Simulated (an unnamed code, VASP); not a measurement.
# K2S: VASP beside the unnamed code

One calculation is typed for both programs; each brings its own data sets and cutoff. How far apart do they land? The cell comes out of the VASP series on this material, whose earlier steps may have relaxed, scaled or displaced it; both programs get it as it stands.

Main program and level: unnamed code; plane waves, with VASP 6.6.1 beside it; relaxation of cell and atoms at LDA and relaxation of cell and atoms at PBEsol with D3(BJ).

### 1. The starting structure

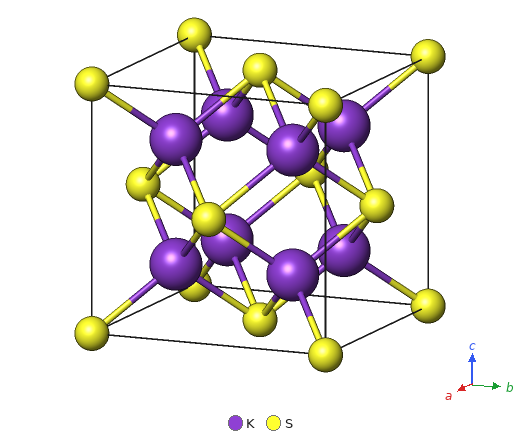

The cell as given, slightly off an axis (potassium purple, sulfur yellow). This picture shows the conventional cell, with its axes. Some periodic images of atoms are drawn too.

### 2. The unnamed code: relaxation of cell and atoms, LDA

The unnamed code runs on its default PAW (the set named soft_2) files.

The relaxed volume is the usual yardstick between codes: its relative difference is about their pressure difference at one cell divided by the bulk modulus.

input.yaml

```yaml
crystal:
  lattice:
    - [0.0, 3.598956081, 3.598956081]
    - [3.598956081, 0.0, 3.598956081]
    - [3.598956081, 3.598956081, 0.0]
  atoms:
    - { symbol: K, position: [0.75, 0.75, 0.75] }
    - { symbol: K, position: [0.25, 0.25, 0.25] }
    - { symbol: S, position: [0.0, 0.0, 0.0] }
hamiltonian:
  xc: lda
  pseudopotentials: { kind: paw }
kpoints:
  mp_grid: { grid: [6, 6, 6] }
scf:
  occupations: { method: gaussian, width: 0.03 }
relax:
  f_tol: 0.01
  max_steps: 60
  cell: { stress_tol: 0.05 }
output:
  forces: true
  stress: true
```

On the command line:

```console
dft run input.yaml --threads 4 --pin off --max-ram 9216MiB --backend cpu --events-out ev --progress --plain --runs-dir out
```

Numbers of over 12 decimals in the logs are rounded to 6 here.

What it wrote:

```text
Engine: dft, aarch64-unknown-linux-gnu
Pseudopotentials: kind: paw
Pseudopotential: K, paw, valence charge 9, recommended cutoff 420 eV (normal), K.paw
Pseudopotential: S, paw, valence charge 6, recommended cutoff 420 eV (normal), S.paw
Functional definition: SPW92
  exchange = slater_x
  correlation = pw_c
Crystal: 3 atoms, lattice volume = 93.231 Å³
Basis set: ecut = 420 eV, 1837 PW (Γ)
Bands: 16, of which v1, the nominal top of the filled ones, is band 12 counted from 1 (11 counted from 0)
Symmetry: 48 space group operations
Space group: Fm-3m (ITA 225), of the structure as read, at distance tolerance 4.5e-5 Å
k-points: 16 of 216
Non-local potential: K, projectors of the file, l = 0: 3, l = 1: 2, l = 2: 2
Non-local potential: S, projectors of the file, l = 0: 2, l = 1: 2, l = 2: 2
PAW form: soft (Blöchl's): semilocal exchange-correlation on the pseudo side does not see the compensation charge
PAW frozen core: K, regenerated for the run's functional, and the local potential with it (the file was generated under x = pbe(κ = 0.804, μ = 0.219515), c = pbe(β = 0.066725))
PAW frozen core: S, regenerated for the run's functional, and the local potential with it (the file was generated under x = pbe(κ = 0.804, μ = 0.219515), c = pbe(β = 0.066725))
PAW one-centre angular grid: K, 110 points (default); XC on 64 Gauss nodes
PAW one-centre angular grid: S, 110 points (default); XC on 64 Gauss nodes
Initial density: superposition of atomic densities (neutral atoms: chi_scale 0, normalization atom), corrected by the library's trained network
Initial wavefunctions: pseudopotential atomic-orbital guess
Functional: x = slater, c = lda
SCF iter   1: F=—  HF=-3865.454172 eV  |F-HF|=—  |Δ(HF+E_count)|=         —  Δρ=5.47e-3  dr2=2.66e-2  ethr=1.77e-3  ⟨swp⟩=6.3  Hψ=1440  notcnv=0
preconditioner: auto → none  [insulator: Δε(μ)=2.204 eV  Ē_g=13.774 eV  σ=0.030 eV  W_gap=1.00  n_scr=14 (ndim 8)  ℏωp=17.2 eV  f_vac=0.125  D(μ)=0.00/eV (n_scr^D=0)  ε∞_Penn≈2.6]
SCF iter   2: F=—  HF=-3865.444969 eV  |F-HF|=—  |Δ(HF+E_count)|=   9.20e-3  Δρ=2.67e-3  dr2=3.24e-3  ethr=1.11e-4  ⟨swp⟩=2.6  Hψ=564  notcnv=0
SCF iter   3: F=—  HF=-3865.444010 eV  |F-HF|=—  |Δ(HF+E_count)|=   9.59e-4  Δρ=1.16e-3  dr2=8.53e-4  ethr=1.35e-5  ⟨swp⟩=2.0  Hψ=320  notcnv=0
SCF iter   4: F=—  HF=-3865.443765 eV  |F-HF|=—  |Δ(HF+E_count)|=   2.45e-4  Δρ=1.48e-4  dr2=1.57e-5  ethr=3.55e-6  ⟨swp⟩=2.0  Hψ=302  notcnv=0
SCF iter   5: F=—  HF=-3865.443763 eV  |F-HF|=—  |Δ(HF+E_count)|=   2.08e-6  Δρ=1.79e-5  dr2=1.74e-7  ethr=6.56e-8  ⟨swp⟩=2.1  Hψ=328  notcnv=0
SCF iter   6: F=-3865.443763 eV  HF=-3865.443763 eV  |F-HF|=3.07e-9  |Δ(HF+E_count)|=   8.58e-8  Δρ=2.10e-6  dr2=5.06e-9  ethr=4.17e-10  ⟨swp⟩=4.0  Hψ=887  notcnv=0
SCF 1 converged in 6 iterations: F = -3865.443763 eV  dr2 = 5.06e-9
  greatest PAW one-centre occupation: 0.985 electrons in one spin orbital (limit 2), on the K atom at site 1 (counted from 0), in its partial waves of l = 0
relax step   1: F+E_penalty+E_count = -3865.44376310 eV  Δ(F+E_penalty+E_count) = +0.000e0 eV  max|allowed force component| = 1.388e-17 eV/Å  Δτ_max = 0.0000 Å  P = -0.074 GPa  Ω = 93.231 Å³  (6 SCF iters, dr2 threshold 1.00e-7 eV, accepted)
[...]
relax step   2: F+E_penalty+E_count = -3865.44382870 eV  Δ(F+E_penalty+E_count) = -6.560e-5 eV  max|allowed force component| = 4.318e-17 eV/Å  Δτ_max = 0.0000 Å  P = -0.026 GPa  Ω = 93.038 Å³  energy of the carried Pulay correction = +5.673e-6 eV  (5 SCF iters, dr2 threshold 1.37e-8 eV, accepted)
[...]
relax step   3: F+E_penalty+E_count = -3865.44382186 eV  Δ(F+E_penalty+E_count) = +6.835e-6 eV  max|allowed force component| = 6.476e-17 eV/Å  Δτ_max = 0.0000 Å  P = -0.026 GPa  Ω = 93.038 Å³  stress off target by 2.57e-2 GPa  SCF on the basis re-selected at this cell (its energy is not comparable with the rows above)  (4 SCF iters)
basis re-selected at this cell: Δ(F+E_penalty+E_count) = +6.835e-6 eV, ΔP = -0.000 GPa vs the last step (what re-selecting the basis moved, of the pressure what is left beyond the Pulay correction that the steps carried, after the strain that the cell walked since its last selection, with what the two solves' SCF thresholds leave and, on support functions, any second-order correction that the steps lacked; it is no m [...]
SCF converged after 4 iterations
Free energy (F): -3865.443822 eV
Harris-Foulkes:  -3865.443822 eV  (|F-HF|=3.64e-12)
Internal energy: -3865.443822 eV  (E = F + TS)
E sigma→0 (E₀):  -3865.443822 eV
Fermi energy:    4.052744 eV
--- Per-component energies (eV) ---
  E_band       = -215.072208
  E_kinetic    = 616.324810
  E_local      = -1324.085299  (includes V_loc(G=0)·N_el)
  E_nonlocal   = 60.426000
  E_hartree    = 457.644888
  E_xc         = -363.367011
  E_vxc        = -416.325219  (∫ρ·V_xc dr)
  E_paw        = -2054.296832  (= ΣΔE_a)
  E_vpaw       = -66.702244  (= ΣTr[D̂ρ^β])
  E_aug_tail   = -0.000005  (compensation charges beyond the density's cutoff)
  E_ewald      = -1258.758571
  E_core_change = 0.668197  (= ΣΔE_core)
  E_smearing   = -0.000000  (= −TS)
  E_closure    = 0.000000  (closes the sum)
  Σ components = -3865.443822   (vs F -3865.443822, Δ=0.00e0)
--- Forces (eV/Å), atoms counted from 1 ---
  atom   1  K      0.00000000     0.00000000     0.00000000
  atom   2  K     -0.00000000    -0.00000000    -0.00000000
  atom   3  S     -0.00000000     0.00000000    -0.00000000
  max |Σ_I F_I| component: 2.78e-17 eV/Å
--- Stress (GPa, compression-positive) ---
       -0.025732      -0.000000      -0.000000
       -0.000000      -0.025732      -0.000000
       -0.000000      -0.000000      -0.025732
  P = ⅓ Tr σ = -0.0257 GPa (-0.257 kbar)
--- Relaxed structure (2 steps of the walk, 2 accepted, 1 SCFs on fresh bases) ---
  F+E_penalty+E_count = -3865.44382186 eV   max|allowed force component| = 6.476e-17 eV/Å   (the final SCF, on the basis selected at the relaxed cell)
  cell:  # Å, volume = 93.0383 Å³
    - [0, 3.596477, 3.596477]
    - [3.596477, 0, 3.596477]
    - [3.596477, 3.596477, 0]
  atoms:
    - { symbol: K, position: [0.75, 0.75, 0.75] }
    - { symbol: K, position: [0.25, 0.25, 0.25] }
    - { symbol: S, position: [0, 0, 0] }
```

It took 1 s on 4 threads of Arm Neoverse V2, shared host; peak memory 0.34 GiB.

### 3. VASP: relaxation of cell and atoms, LDA

The same cell, functional (in two slightly different forms), mesh and smearing now go to VASP, with its own data sets and cutoff.

Lines of VASP's logs that name or quote its potential files are left out.

INCAR

```
SYSTEM = K2S
PREC = Accurate
ENCUT = 450
EDIFF = 1E-06
NELM = 100
ISMEAR = 0
SIGMA = 0.03
LREAL = .FALSE.
ALGO = Normal
GGA = CA
NBANDS = 18
LORBIT = 11
LWAVE = .FALSE.
LCHARG = .FALSE.
KPAR = 4
IBRION = 2
NSW = 50
ISIF = 3
EDIFFG = -0.006
```

POSCAR

```
K2S
1.0
    0.0000000000      3.5989560810      3.5989560810
    3.5989560810      0.0000000000      3.5989560810
    3.5989560810      3.5989560810      0.0000000000
K S
2 1
Direct
    0.7500000000      0.7500000000      0.7500000000
    0.2500000000      0.2500000000      0.2500000000
    0.0000000000      0.0000000000      0.0000000000
```

KPOINTS

```
Automatic mesh
0
Gamma
6 6 6
0 0 0
```

PAW data sets: K_sv and S (LDA family, release 64).

On the command line:

```console
mpirun -np 4 vasp_std
```

What it wrote:

```text
[banner, memory and clock lines left out]
running    4 mpi-ranks, on    1 nodes
 distrk:  each k-point on    1 cores,    4 groups
 distr:  one band on    1 cores,    1 groups

 POSCAR found type information on POSCAR K S
 POSCAR found :  2 types and       3 ions
 LDA part: xc-table for (Slater(with rela. corr.)+CA(PZ))
 , standard interpolation
 POSCAR, INCAR and KPOINTS ok, starting setup
 FFT: planning ... GRIDC
 FFT: planning ... GRID_SOFT
 FFT: planning ... GRID
 WAVECAR not read
 entering main loop
       N       E                     dE             d eps       ncg     rms          rms(c)
DAV:   1     0.149888613668E+03    0.14989E+03   -0.10052E+04   576   0.104E+03
DAV:   2     0.735614965984E+00   -0.14915E+03   -0.14523E+03   640   0.325E+02
DAV:   3    -0.115099102469E+02   -0.12246E+02   -0.12209E+02  1062   0.683E+01
DAV:   4    -0.117870188420E+02   -0.27711E+00   -0.27696E+00   838   0.975E+00
DAV:   5    -0.117979588170E+02   -0.10940E-01   -0.10939E-01   918   0.134E+00    0.603E+00
DAV:   6    -0.105133376401E+02    0.12846E+01   -0.37387E+00   714   0.815E+00    0.527E+00
DAV:   7    -0.104217239413E+02    0.91614E-01   -0.89978E-01   726   0.341E+00    0.410E+00
DAV:   8    -0.104320287967E+02   -0.10305E-01   -0.37704E-01   624   0.263E+00    0.176E+00
DAV:   9    -0.104051203723E+02    0.26908E-01   -0.14104E-01   644   0.130E+00    0.531E-01
DAV:  10    -0.104068065840E+02   -0.16862E-02   -0.74580E-03   732   0.401E-01    0.140E-01
DAV:  11    -0.104067504223E+02    0.56162E-04   -0.11397E-03   734   0.118E-01    0.150E-01
DAV:  12    -0.104067707019E+02   -0.20280E-04   -0.10652E-04   782   0.437E-02    0.915E-02
DAV:  13    -0.104067727754E+02   -0.20735E-05   -0.42509E-05   864   0.322E-02    0.684E-03
DAV:  14    -0.104067731613E+02   -0.38591E-06   -0.18820E-06   612   0.111E-02
   1 F= -.10406773E+02 E0= -.10406773E+02  d E =-.104068E+02
 curvature:   0.00 expect dE= 0.000E+00 dE for cont linesearch  0.000E+00
 trial: gam= 0.00000 g(F)=  0.220E-51 g(S)=  0.558E-05 ort = 0.000E+00 (trialstep = 0.100E+01)
 search vector abs. value=  0.558E-05
 reached required accuracy - stopping structural energy minimisation
```

OUTCAR, selected parts (step 3):

```text
ion  position               nearest neighbor table
   1  0.750  0.750  0.750-   3 3.12   3 3.12   3 3.12   3 3.12   2 3.60   2 3.60   2 3.60   2 3.60
                             2 3.60   2 3.60
   2  0.250  0.250  0.250-   3 3.12   3 3.12   3 3.12   3 3.12   1 3.60   1 3.60   1 3.60   1 3.60
                             1 3.60   1 3.60
   3  0.000  0.000  0.000-   1 3.12   1 3.12   1 3.12   2 3.12   2 3.12   2 3.12   2 3.12   1 3.12

  LATTYP: Found a face centered cubic cell.
 ALAT       =     7.1979121620

 Subroutine GETGRP returns: Found 48 space group operations
 (whereof 48 operations were pure point group operations)

The static configuration has the point symmetry O_h .

 Found     16 irreducible k-points:

   k-points           NKPTS =     16   k-points in BZ     NKDIM =     16   number of bands    NBANDS=     18

   dimension x,y,z NGX =    36 NGY =   36 NGZ =   36
   dimension x,y,z NGXF=    72 NGYF=   72 NGZF=   72

   ENCUT  =  450.0 eV  33.07 Ry    5.75 a.u.   8.80  8.80  8.80*2*pi/ulx,y,z

   NELECT =      24.0000    total number of electrons

 k-points in reciprocal lattice and weights: Automatic mesh
   0.00000000  0.00000000  0.00000000       0.005
   0.16666667  0.00000000  0.00000000       0.037
   0.33333333  0.00000000  0.00000000       0.037
   0.50000000  0.00000000  0.00000000       0.019
   0.16666667  0.16666667  0.00000000       0.028
   0.33333333  0.16666667  0.00000000       0.111
   0.50000000  0.16666667  0.00000000       0.111
  -0.33333333  0.16666667  0.00000000       0.111
  -0.16666667  0.16666667  0.00000000       0.056
[...]
-0.33333333  0.33333333  0.16666667       0.111
  -0.33333333  0.50000000  0.16666667       0.056

 average (electrostatic) potential at core
       1 -35.8643       2 -35.8643       3 -89.4069

 E-fermi :  -0.1188

 k-point     1 :       0.0000    0.0000    0.0000
  band No.  band energies     occupation
    ...
      8     -12.5406      2.00000
      9      -9.9522      2.00000
     10      -0.6134      2.00000
     11      -0.6134      2.00000
     12      -0.6134      2.00000
     13       1.9965      0.00000
     14       4.9434      0.00000
     15       4.9434      0.00000
     16       7.2565      0.00000
     17       7.2565      0.00000
    ...

 k-point     2 :       0.1667    0.0000    0.0000
  band No.  band energies     occupation
    ...
      8     -12.5652      2.00000
      9      -9.8685      2.00000
     10      -0.8024      2.00000
     11      -0.5676      2.00000
     12      -0.5676      2.00000
     13       2.5998      0.00000
     14       5.0079      0.00000
     15       5.0079      0.00000
     16       6.6330      0.00000
     17       7.3815      0.00000
    ...

 k-point     3 :       0.3333    0.0000    0.0000
  band No.  band energies     occupation
    ...
      8     -12.6298      2.00000
      9      -9.7176      2.00000
     10      -0.9896      2.00000
     11      -0.4745      2.00000
     12      -0.4745      2.00000
     13       3.6582      0.00000
     14       5.2279      0.00000
     15       5.2279      0.00000
     16       5.6734      0.00000
     17       7.2867      0.00000
    ...

  Total        0.0107570      0.0107570      0.0107570     -0.0000000      0.0000000      0.0000000
  in kB        0.1848588      0.1848588      0.1848588     -0.0000000      0.0000000      0.0000000
  external PRESSURE =       0.1848588 kB  Pullay stress =       0.0000000 kB

  energy-cutoff  :      450.00
  volume of cell :       93.23
      direct lattice vectors                 reciprocal lattice vectors
     0.000000000  3.598956081  3.598956081    -0.138929175  0.138929175  0.138929175
     3.598956081  0.000000000  3.598956081     0.138929175 -0.138929175  0.138929175
     3.598956081  3.598956081  0.000000000     0.138929175  0.138929175 -0.138929175

 POSITION                                       TOTAL-FORCE (eV/Angst)
 -----------------------------------------------------------------------------------
      5.39843      5.39843      5.39843         0.000000      0.000000      0.000000
      1.79948      1.79948      1.79948        -0.000000     -0.000000     -0.000000
      0.00000      0.00000      0.00000        -0.000000     -0.000000     -0.000000
 -----------------------------------------------------------------------------------
    total drift:                                0.000000      0.000000      0.000000

  FREE ENERGIE OF THE ION-ELECTRON SYSTEM (eV)
  ---------------------------------------------------
  free  energy   TOTEN  =       -10.4067731613 eV

  energy  without entropy=      -10.4067731613  energy(sigma->0) =      -10.40677316

 reached required accuracy - stopping structural energy minimisation

 total charge
# of ion       s       p       d       tot
------------------------------------------
    1        1.968   5.560   0.044   7.572
    2        1.968   5.560   0.044   7.572
    3        1.316   2.402   0.000   3.717
--------------------------------------------------
tot          5.252  13.522   0.087  18.861

[... 3 further parts left out ...]
```

CONTCAR:

```
K2S
   1.00000000000000
     0.0000000000000000    3.5989560809999999    3.5989560809999999
     3.5989560809999999    0.0000000000000000    3.5989560809999999
     3.5989560809999999    3.5989560809999999    0.0000000000000000
  K               S
     2     1
Direct
     0.7500000000000000    0.7500000000000000    0.7500000000000000
     0.2500000000000000    0.2500000000000000    0.2500000000000000
     0.0000000000000000    0.0000000000000000    0.0000000000000000
```

### 4. Comparison

Known differences besides the PAW data sets themselves: the two LDA forms differ slightly; both relaxations stop at a tolerance, which leaves soft axes loose, and VASP keeps its plane-wave basis; the cutoff is 420 eV in the unnamed code and 450 eV in VASP; the unnamed code makes its cores anew for this functional, VASP keeps those of its LDA data sets; the unnamed code adds a Pulay correction to the stress that steers its cell, VASP none. Total energies have different zeros and are not compared.

Both answers:

| quantity | unnamed code | VASP | difference |
| --- | --- | --- | --- |
| volume (Å³) | 93.04 | 93.23 | -0.21 % |
| edge a after relaxation, in the typed setting (Å) | 5.086 | 5.090 | -0.07 % |

The walks stopped with -0.03 GPa left in the unnamed code and 0.02 GPa in VASP; each walk ends within a tolerance, so the volume difference is uncertain by about these residues over the bulk modulus, most in soft cells.

(Continued in part 2 of 2.)

[Lines on the potential files, build, host, timing and source positions are cut from VASP's logs without a mark.]

[Logs are printed without paths, hosts, clocks, repeated set-up lines and the standing remarks that a program may print on its own settings, such as how far it seeks lower states.]

[Hosts, paths, dates, database ids (printed as entryN), source tags and the programs' standing remarks are cut or masked in the printed files.]
